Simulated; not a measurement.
**Geometry relaxation of Al₁₂N (part 1 of 2)**

System: Al₁₂N (slab, 13 atoms in the cell).
Method: DFT LDA, scalar-relativistic, plane waves, PAW, no spin polarisation.

The structure derives from an entry of the Crystallography Open Database. The input holds or restrains some coordinates. Forces given for the steps count only the free coordinates. Figures and captions count atoms from 1; the log counts them from 0 in places.

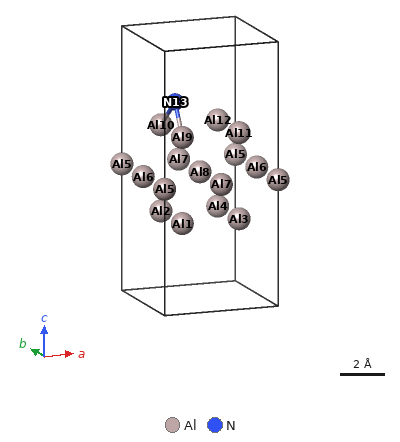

*The structure as given in the input (ball-and-stick view of the cell of the calculation, with the vacuum cut short, seen slightly off an axis; atoms are numbered from 1 in the order of the input). An atom can appear more than once, as a periodic image.*

Input:
```yaml
crystal:
  lattice:
    - [5.6336864727, 0.0, 0.0]
    - [0.0, 5.6336864727, 0.0]
    - [0.0, 0.0, 19.6042970528]
  atoms:
    - { symbol: Al, position: [0.25, 0.25, 0.2040369001] }
    - { symbol: Al, position: [0.25, 0.75, 0.2040369001] }
    - { symbol: Al, position: [0.75, 0.25, 0.2040369001] }
    - { symbol: Al, position: [0.75, 0.75, 0.2040369001] }
    - { symbol: Al, position: [0.0, 0.0, 0.3086956402] }
    - { symbol: Al, position: [0.0, 0.5, 0.3086956402] }
    - { symbol: Al, position: [0.5, 0.0, 0.3086956402] }
    - { symbol: Al, position: [0.5, 0.5, 0.3086956402] }
    - { symbol: Al, position: [0.25, 0.25, 0.4133939121] }
    - { symbol: Al, position: [0.25, 0.75, 0.4133939121] }
    - { symbol: Al, position: [0.75, 0.25, 0.4133939121] }
    - { symbol: Al, position: [0.75, 0.75, 0.4133939121] }
    - { symbol: "N", position: [0.25, 0.4166666667, 0.4894752319] }
basis:
  ecutwfc: 420
kpoints:
  mp_grid: { grid: [5, 5, 1] }
hamiltonian:
  xc: lda
scf:
  occupations: { method: gaussian, width: 0.1 }
output:
  forces: true
  eigenvalues: true
  write_density: true
  write_potential: true
  elf: true
  volumetric_format: npy
relax:
  adjacent_minimum: "off"
  f_tol: 0.025
  max_steps: 16
  constraints:
    - { sites: [0, 1, 2, 3, 4, 5, 6, 7, 8, 9, 10, 11] }
    - { sites: [12], fix: xy }
efield:
  axis: 3
  dipole_correction: true
  ramp_width: 0.04
```

Run as:
```bash
dft run input.yaml --threads 4 --pin off --max-ram 12288MiB --backend cpu --events-out ev --progress --plain --runs-dir out
```

The program's output:
```
Engine: dft, aarch64-unknown-linux-gnu
Pseudopotentials: kind: paw
Pseudopotential: Al, paw, valence charge 3, recommended cutoff 420 eV (normal), Al.paw
Pseudopotential: N, paw, valence charge 5, recommended cutoff 420 eV (normal), N.paw
Functional definition: SPW92
  exchange = slater_x
  correlation = pw_c
Crystal: 13 atoms, lattice volume = 622.209 Å³
Basis set: ecut = 420 eV, 12149 PW (Γ)
Bands: 34, of which v1, the nominal top of the filled ones, is band 21 counted from 1 (20 counted from 0)
Symmetry: 2 space group operations
Space group: Pm (ITA 6), of the structure as read, at distance tolerance 8.5e-5 Å
k-points: 9 of 25 (time reversal used)
Non-local potential: Al, projectors of the file, l = 0: 2, l = 1: 2, l = 2: 1
Non-local potential: N, projectors of the file, l = 0: 2, l = 1: 2, l = 2: 1
PAW form: soft (Blöchl's): semilocal exchange-correlation on the pseudo side does not see the compensation charge
PAW frozen core: Al, regenerated for the run's functional, and the local potential with it (the file was generated under x = pbe(κ = 0.804, μ = 0.2195149727645171), c = pbe(β = 0.06672455060314922))
PAW frozen core: N, regenerated for the run's functional, and the local potential with it (the file was generated under x = pbe(κ = 0.804, μ = 0.2195149727645171), c = pbe(β = 0.06672455060314922))
PAW one-centre angular grid: Al, 110 points (default); XC on 64 Gauss nodes
PAW one-centre angular grid: N, 110 points (default); XC on 64 Gauss nodes
Initial density: superposition of atomic densities (neutral atoms: chi_scale 0, normalization atom), corrected by the library's trained network
Initial wavefunctions: pseudopotential atomic-orbital guess
Functional: x = slater, c = lda
SCF iter   1: F=—  HF=-6522.065255 eV  |F-HF|=—  |Δ(HF+E_count)|=         —  Δρ=7.34e-3  dr2=1.37e0  ethr=1.77e-3  p=-0.335 e·Å  D=-9.75e-2 V/Å  ΔV_dip=1.91 eV  dr2_dipole=3.64e-1  V_vac-E_F(+/−)=6.18/4.27 eV  ⟨swp⟩=11.3  Hψ=2026  notcnv=0
efield: sawtooth ramp at fractional position 0.8268 (placed from the atoms, in the widest stretch of the axis that holds none; the zero of the levels goes with the place), width 0.0400; the density the first Hamiltonian is built on has a dipole p = -0.335 e·Å; the dipole correction subtracts the counter field D = -9.75e-2 V/Å, which shifts the + side's vacuum level by +1.91 eV against the − side's; the planar-averaged density in the ramp window peaks in size at 6.7e-5 e/Å³
preconditioner: auto → LDOS  [metal: Δε(μ)=0.112 eV  Ē_g=6.298 eV  σ=0.100 eV  W_gap=0.48  n_scr=66 (ndim 8)  ℏωp=9.5 eV  f_vac=0.527  D(μ)=4.57/eV (n_scr^D=10)  β→1.0]
SCF iter   2: F=—  HF=-6521.980583 eV  |F-HF|=—  |Δ(HF+E_count)|=   8.47e-2  Δρ=2.47e-3  dr2=5.96e-2  ethr=1.77e-3  p=-0.288 e·Å  D=-8.38e-2 V/Å  ΔV_dip=1.64 eV  dr2_dipole=1.80e-2  V_vac-E_F(+/−)=6.18/4.54 eV  ⟨swp⟩=1.1  Hψ=379  notcnv=0  defer=13
SCF iter   3: F=—  HF=-6521.986519 eV  |F-HF|=—  |Δ(HF+E_count)|=   5.94e-3  Δρ=5.84e-4  dr2=7.34e-3  ethr=1.45e-4  p=-0.308 e·Å  D=-8.94e-2 V/Å  ΔV_dip=1.75 eV  dr2_dipole=1.62e-3  V_vac-E_F(+/−)=6.24/4.49 eV  ⟨swp⟩=2.7  Hψ=421  notcnv=0  defer=47
SCF iter   4: F=—  HF=-6521.986777 eV  |F-HF|=—  |Δ(HF+E_count)|=   2.58e-4  Δρ=1.14e-4  dr2=1.84e-4  ethr=1.79e-5  p=-0.306 e·Å  D=-8.91e-2 V/Å  ΔV_dip=1.75 eV  dr2_dipole=8.64e-6  V_vac-E_F(+/−)=6.25/4.50 eV  ⟨swp⟩=1.8  Hψ=339  notcnv=0  defer=39
iter 5 did not close the SCF: its close was put off for the readings that it lacked (scf_convergence_deferred on its scf_iter line)
SCF iter   5: F=-6521.986832 eV  HF=-6521.986824 eV  |F-HF|=7.74e-6  |Δ(HF+E_count)|=   4.73e-5  Δρ=2.21e-5  dr2=2.61e-6  ethr=4.49e-7  p=-0.307 e·Å  D=-8.93e-2 V/Å  ΔV_dip=1.75 eV  dr2_dipole=6.01e-8  V_vac-E_F(+/−)=6.25/4.50 eV  ⟨swp⟩=2.1  Hψ=453  notcnv=0  defer=34
SCF iter   6: F=-6521.986833 eV  HF=-6521.986833 eV  |F-HF|=1.69e-7  |Δ(HF+E_count)|=   8.96e-6  Δρ=4.31e-6  dr2=1.33e-7  ethr=6.37e-9  p=-0.307 e·Å  D=-8.93e-2 V/Å  ΔV_dip=1.75 eV  dr2_dipole=3.61e-9  V_vac-E_F(+/−)=6.25/4.50 eV  ⟨swp⟩=22.1  Hψ=3346  notcnv=0
SCF 1 converged in 6 iterations: F = -6521.986833 eV  dr2 = 1.33e-7
  greatest PAW one-centre occupation: 0.824 electrons in one spin orbital (limit 2), on the N atom at site 12 (counted from 0), in its partial waves of l = 0
relax step   1: F+E_penalty+E_count = -6521.98683328 eV  Δ(F+E_penalty+E_count) = +0.000e0 eV  max|allowed force component| = 1.374e0 eV/Å  Δτ_max = 0.0000 Å  (6 SCF iters, dr2 threshold 1.56e-5 eV, accepted)
Initial density: handed on by an earlier stage of this run
Initial wavefunctions: those handed on with the density
iter 1 solved again at ethr=2.58e-4 eV; its pass at ethr=3.10e-3 eV (dr2=1.06e-1 eV) is discarded
SCF iter   1: F=—  HF=-6522.034886 eV  |F-HF|=—  |Δ(HF+E_count)|=         —  Δρ=2.79e-3  dr2=1.04e-1  ethr=2.58e-4  p=-0.307 e·Å  D=-8.93e-2 V/Å  ΔV_dip=1.75 eV  dr2_dipole=1.52e-2  V_vac-E_F(+/−)=6.27/4.52 eV  ⟨swp⟩=1.0  Hψ=852  notcnv=0  defer=47
efield: sawtooth ramp at fractional position 0.8268 (handed on by an earlier solve), width 0.0400; the density the first Hamiltonian is built on has a dipole p = -0.307 e·Å; the dipole correction subtracts the counter field D = -8.93e-2 V/Å, which shifts the + side's vacuum level by +1.75 eV against the − side's; the planar-averaged density in the ramp window peaks in size at 8.3e-7 e/Å³
preconditioner: auto → LDOS  [metal: Δε(μ)=0.008 eV  Ē_g=6.343 eV  σ=0.100 eV  W_gap=0.05  n_scr=66 (ndim 8)  ℏωp=9.5 eV  f_vac=0.525  D(μ)=4.85/eV (n_scr^D=18)  β→1.0]
SCF iter   2: F=—  HF=-6522.025847 eV  |F-HF|=—  |Δ(HF+E_count)|=   9.04e-3  Δρ=1.19e-3  dr2=1.72e-2  ethr=2.54e-4  p=-0.304 e·Å  D=-8.85e-2 V/Å  ΔV_dip=1.74 eV  dr2_dipole=3.17e-3  V_vac-E_F(+/−)=6.22/4.49 eV  ⟨swp⟩=2.0  Hψ=297  notcnv=0  defer=47
SCF iter   3: F=—  HF=-6522.026000 eV  |F-HF|=—  |Δ(HF+E_count)|=   1.53e-4  Δρ=2.37e-4  dr2=7.74e-4  ethr=4.20e-5  p=-0.302 e·Å  D=-8.77e-2 V/Å  ΔV_dip=1.72 eV  dr2_dipole=1.11e-4  V_vac-E_F(+/−)=6.23/4.51 eV  ⟨swp⟩=2.2  Hψ=383  notcnv=0  defer=47
SCF iter   4: F=-6522.025960 eV  HF=-6522.025951 eV  |F-HF|=8.99e-6  |Δ(HF+E_count)|=   4.89e-5  Δρ=2.54e-5  dr2=5.92e-6  ethr=2.44e-7  p=-0.301 e·Å  D=-8.76e-2 V/Å  ΔV_dip=1.72 eV  dr2_dipole=8.91e-8  V_vac-E_F(+/−)=6.22/4.50 eV  ⟨swp⟩=22.7  Hψ=3615  notcnv=0
SCF 2 converged in 4 iterations: F = -6522.025960 eV  dr2 = 5.92e-6
  Residual-converged pass: ⟨swp⟩=1.1  Hψ=343  notcnv=0  max |occ|·‖R‖ = 7.0e-9 eV (tolerance 1.0e-8 eV)  dr2=5.92e-6  dr2_onsite=1.08e-7  max |Δocc| = 5.1e-11
relax step   2: F+E_penalty+E_count = -6522.02595995 eV  Δ(F+E_penalty+E_count) = -3.913e-2 eV  max|allowed force component| = 7.532e-1 eV/Å  Δτ_max = 0.0366 Å  (4 SCF iters, dr2 threshold 1.00e-4 eV, accepted)
iter 1 solved again at ethr=3.36e-4 eV; its pass at ethr=3.10e-3 eV (dr2=1.38e-1 eV) is discarded
SCF iter   1: F=—  HF=-6522.053035 eV  |F-HF|=—  |Δ(HF+E_count)|=         —  Δρ=3.22e-3  dr2=1.36e-1  ethr=3.36e-4  p=-0.301 e·Å  D=-8.76e-2 V/Å  ΔV_dip=1.72 eV  dr2_dipole=1.88e-2  V_vac-E_F(+/−)=6.25/4.53 eV  ⟨swp⟩=1.0  Hψ=866  notcnv=0  defer=52
efield: sawtooth ramp at fractional position 0.8268 (handed on by an earlier solve), width 0.0400; the density the first Hamiltonian is built on has a dipole p = -0.301 e·Å; the dipole correction subtracts the counter field D = -8.76e-2 V/Å, which shifts the + side's vacuum level by +1.72 eV against the − side's; the planar-averaged density in the ramp window peaks in size at 9.3e-7 e/Å³
preconditioner: auto → LDOS  [metal: Δε(μ)=0.007 eV  Ē_g=6.359 eV  σ=0.100 eV  W_gap=0.04  n_scr=66 (ndim 8)  ℏωp=9.5 eV  f_vac=0.526  D(μ)=4.92/eV (n_scr^D=18)  β→1.0]
SCF iter   2: F=—  HF=-6522.041049 eV  |F-HF|=—  |Δ(HF+E_count)|=   1.20e-2  Δρ=1.41e-3  dr2=2.50e-2  ethr=3.32e-4  p=-0.297 e·Å  D=-8.64e-2 V/Å  ΔV_dip=1.69 eV  dr2_dipole=4.38e-3  V_vac-E_F(+/−)=6.18/4.49 eV  ⟨swp⟩=2.0  Hψ=314  notcnv=0  defer=52
SCF iter   3: F=—  HF=-6522.040595 eV  |F-HF|=—  |Δ(HF+E_count)|=   4.54e-4  Δρ=2.25e-4  dr2=7.20e-4  ethr=6.09e-5  p=-0.295 e·Å  D=-8.57e-2 V/Å  ΔV_dip=1.68 eV  dr2_dipole=1.06e-4  V_vac-E_F(+/−)=6.19/4.51 eV  ⟨swp⟩=2.3  Hψ=422  notcnv=0  defer=52
SCF iter   4: F=-6522.040600 eV  HF=-6522.040594 eV  |F-HF|=6.30e-6  |Δ(HF+E_count)|=   1.48e-6  Δρ=3.03e-5  dr2=7.47e-6  ethr=8.65e-8  p=-0.294 e·Å  D=-8.56e-2 V/Å  ΔV_dip=1.68 eV  dr2_dipole=3.08e-9  V_vac-E_F(+/−)=6.19/4.51 eV  ⟨swp⟩=22.8  Hψ=3653  notcnv=0
SCF 3 converged in 4 iterations: F = -6522.040600 eV  dr2 = 7.47e-6
  greatest PAW one-centre occupation: 0.823 electrons in one spin orbital (limit 2), on the N atom at site 12 (counted from 0), in its partial waves of l = 0
relax step   3: F+E_penalty+E_count = -6522.04059984 eV  Δ(F+E_penalty+E_count) = -1.464e-2 eV  max|allowed force component| = 7.447e-2 eV/Å  Δτ_max = 0.0423 Å  (4 SCF iters, dr2 threshold 3.55e-5 eV, accepted)
SCF iter   1: F=—  HF=-6522.040821 eV  |F-HF|=—  |Δ(HF+E_count)|=         —  Δρ=2.57e-4  dr2=8.87e-4  ethr=2.29e-5  p=-0.294 e·Å  D=-8.56e-2 V/Å  ΔV_dip=1.68 eV  dr2_dipole=1.38e-4  V_vac-E_F(+/−)=6.19/4.51 eV  ⟨swp⟩=1.0  Hψ=450  notcnv=0
efield: sawtooth ramp at fractional position 0.8268 (handed on by an earlier solve), width 0.0400; the density the first Hamiltonian is built on has a dipole p = -0.294 e·Å; the dipole correction subtracts the counter field D = -8.56e-2 V/Å, which shifts the + side's vacuum level by +1.68 eV against the − side's; the planar-averaged density in the ramp window peaks in size at 9.2e-7 e/Å³
preconditioner: auto → LDOS  [insulator: Δε(μ)=0.122 eV  Ē_g=6.339 eV  σ=0.100 eV  W_gap=0.52  n_scr=66 (ndim 8)  ℏωp=9.5 eV  f_vac=0.526  D(μ)=5.09/eV (n_scr^D=18)  ε∞_Penn≈3.3  β→1.0]
SCF iter   2: F=—  HF=-6522.040724 eV  |F-HF|=—  |Δ(HF+E_count)|=   9.70e-5  Δρ=9.28e-5  dr2=8.61e-5  ethr=2.16e-6  p=-0.295 e·Å  D=-8.57e-2 V/Å  ΔV_dip=1.68 eV  dr2_dipole=1.28e-5  V_vac-E_F(+/−)=6.19/4.51 eV  ⟨swp⟩=2.0  Hψ=453  notcnv=0
SCF iter   3: F=—  HF=-6522.040750 eV  |F-HF|=—  |Δ(HF+E_count)|=   2.59e-5  Δρ=1.55e-5  dr2=3.36e-6  ethr=2.10e-7  p=-0.295 e·Å  D=-8.57e-2 V/Å  ΔV_dip=1.68 eV  dr2_dipole=4.85e-7  V_vac-E_F(+/−)=6.19/4.51 eV  ⟨swp⟩=2.0  Hψ=402  notcnv=0
SCF iter   4: F=-6522.040751 eV  HF=-6522.040751 eV  |F-HF|=1.22e-7  |Δ(HF+E_count)|=   1.09e-6  Δρ=3.17e-6  dr2=8.68e-8  ethr=2.44e-10  p=-0.295 e·Å  D=-8.57e-2 V/Å  ΔV_dip=1.68 eV  dr2_dipole=3.38e-9  V_vac-E_F(+/−)=6.19/4.51 eV  ⟨swp⟩=15.2  Hψ=2698  notcnv=0
SCF 4 converged in 4 iterations: F = -6522.040751 eV  dr2 = 8.68e-8
relax step   4: F+E_penalty+E_count = -6522.04075082 eV  Δ(F+E_penalty+E_count) = -1.510e-4 eV  max|allowed force component| = 5.499e-3 eV/Å  Δτ_max = 0.0035 Å  (4 SCF iters, accepted)
```

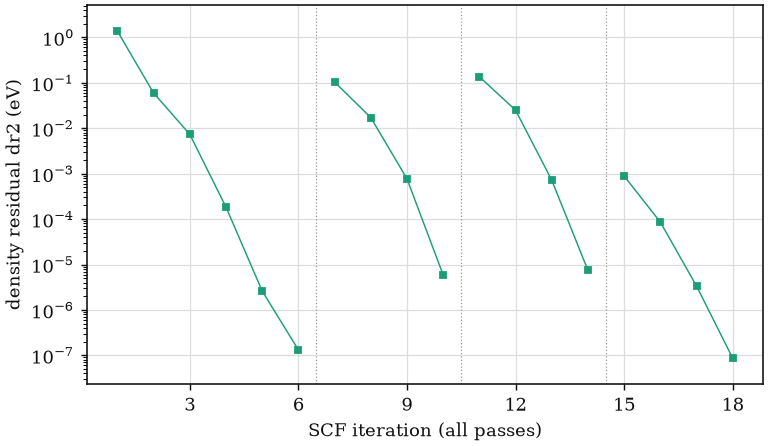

*Convergence of the self-consistent field: density residual dr2 against the SCF iteration. The dotted lines part the SCF passes of the relaxation: geometry steps, rejected trials and re-solves on a re-selected basis.*

The passes take 6, 4, 4 and 4 iterations.

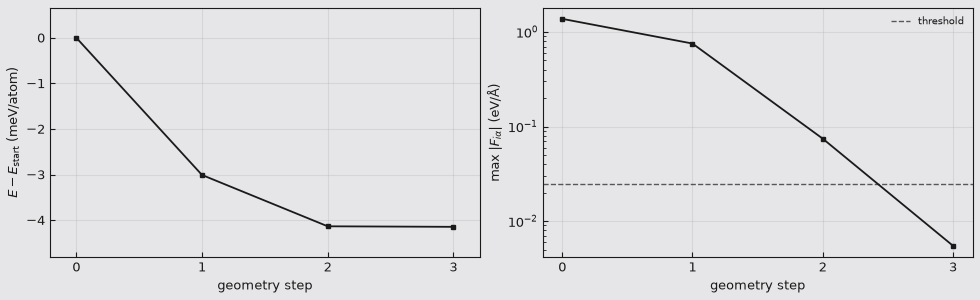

*Progress of the restrained relaxation, step by step (the first geometry is step 0 here and step 1 in the log).*

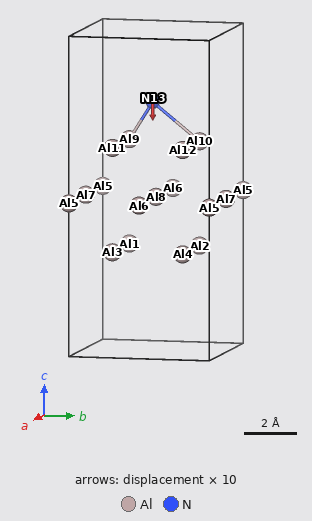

*The starting structure with the displacements as red arrows, magnified 10 times (ball-and-stick view of the cell of the calculation, with the vacuum cut short, seen slightly off an axis).*

The energy falls by 4.1 meV per atom in 3 geometry steps. Largest force component: 1.4 eV/Å at the start, 0.0055 eV/Å at the end. N13 moves most: 0.075 Å. Al stays in place. The lattice vectors keep their values. Among the contacts that change: Al9–N13 1.762 → 1.699 Å, Al10–N13 2.398 → 2.352 Å. Among the angles that change: Al9–N13–Al10 83.7° → 86.5°. (Atoms are counted from 1 in the order of the input.)

The LDA relaxation behind this (13 atoms in its input) took 34 s (wall time) on 4 threads of Arm Neoverse N1, with a peak memory of 0.85 GiB. The host was shared, and the program was a development build.
